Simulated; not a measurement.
## Atomic calculation for V⁺

System: the vanadium ion V⁺ in the configuration [Ar] 3d3 4p1 (3d3/2: 3, 4p1/2: 1).
Method: Dirac Kohn-Sham, BLYP, spin-unpolarised, spherical densities, finite nucleus (the in-house radial solver).

## Input file
```
Z 23
configuration [Ar] 3d3 3d0 4p1 4p0
relativity Dirac
functional b88,lyp
spin unpolarised
j_filling energy
nucleus finite rms 3.6002 fm
c 137.035999084
```

Energies in input and log are in hartree, lengths in bohr (the nuclear radius in fm).

## Log
```
1s1/2   1   2.0000        -197.51426828
2s1/2   1   2.0000         -22.46085050
2p1/2   1   2.0000         -18.98786164
2p3/2   1   4.0000         -18.72659897
3s1/2   1   2.0000          -2.89561210
3p1/2   1   2.0000          -1.95650966
3p3/2   1   4.0000          -1.92578003
3d3/2   1   3.0000          -0.50499530
3d5/2   1   0.0000          -0.50246337
4p1/2   1   1.0000          -0.27505143
4p3/2   1   0.0000          -0.27288103
Etot -948.868309290169
Ekin 959.1268106890222
Encl -2252.797963054808
Eh 390.02031640869876
Exc -45.21747333308212
err 3.149834898117921e-09
it 16
```

## Orbitals

| orbital | occupation | energy (eV) | ⟨r⟩ (bohr) | outer maximum (bohr) |
| --- | --- | --- | --- | --- |
| 1s | 2 | −5374.6 | 0.06643 | 0.0435 |
| 2s | 2 | −611.191 | 0.3082 | 0.256 |
| 2p1/2 | 2 | −516.686 | 0.2722 | 0.206 |
| 2p3/2 | 4 | −509.577 | 0.2750 | 0.209 |
| 3s | 2 | −78.794 | 0.9487 | 0.819 |
| 3p1/2 | 2 | −53.239 | 1.011 | 0.840 |
| 3p3/2 | 4 | −52.403 | 1.019 | 0.846 |
| 3d3/2 | 3 | −13.742 | 1.367 | 0.886 |
| 3d5/2 | 0 | −13.673 | 1.372 | 0.889 |
| 4p1/2 | 1 | −7.485 | 3.692 | 3.12 |
| 4p3/2 | 0 | −7.425 | 3.716 | 3.15 |

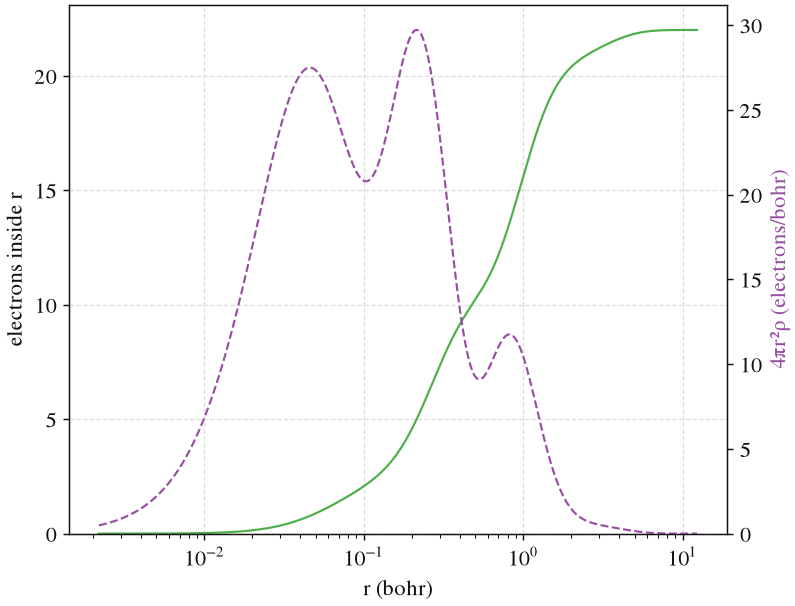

Figure 1. The number of electrons inside radius r (solid) and the radial density 4πr²ρ (dashed). The count levels off at 22 electrons. Half of them lie within 0.586 bohr, 90 % within 1.71 bohr and 99 % within 4.69 bohr. The radial density has minima at 0.103 and 0.532 bohr, where the count stands at 2.1 and 10.5; these part the shells that the density resolves.

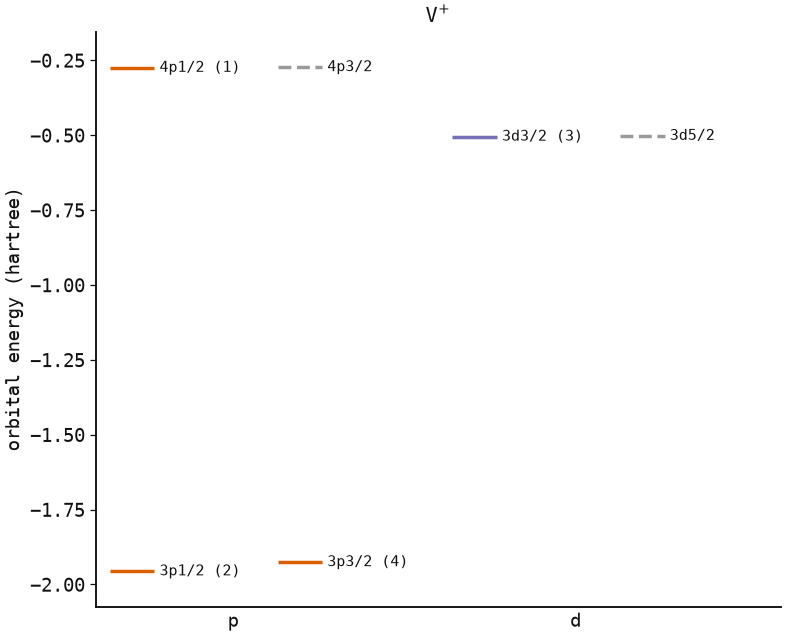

Figure 2. The outer levels are drawn by angular momentum (occupations in brackets, the lower j at the left of each column, empty levels dashed). The highest occupied level is 4p1/2 at −0.275 hartree. From the top down the occupied levels run 4p1/2 (−0.275 hartree), 3d3/2 (−0.505 hartree), 3p3/2 (−1.93 hartree), 3p1/2 (−1.96 hartree). The lowest empty level drawn is 3d5/2 at −0.502 hartree, below the highest occupied one, so this filling isn't the aufbau one. Spin-orbit splittings: 4p 0.00217 hartree, 3d 0.00253 hartree, 3p 0.0307 hartree. The order isn't aufbau: the empty 3d5/2 level lies under the highest occupied one.

## Key numbers

- outcome: converged
- total energy: −948.868309 hartree
- kinetic energy: 959.126811 hartree
- electron–nucleus energy: −2252.7980 hartree
- Hartree energy: 390.020316 hartree
- exchange–correlation energy: −45.217473 hartree
- radius at density 0.001 e/bohr³: 4.36 bohr
- SCF iterations: 16
- hardware: 1 CPU thread, shared host

Run time: the run behind this took 0.1 s of wall time on one thread (processor not recorded).
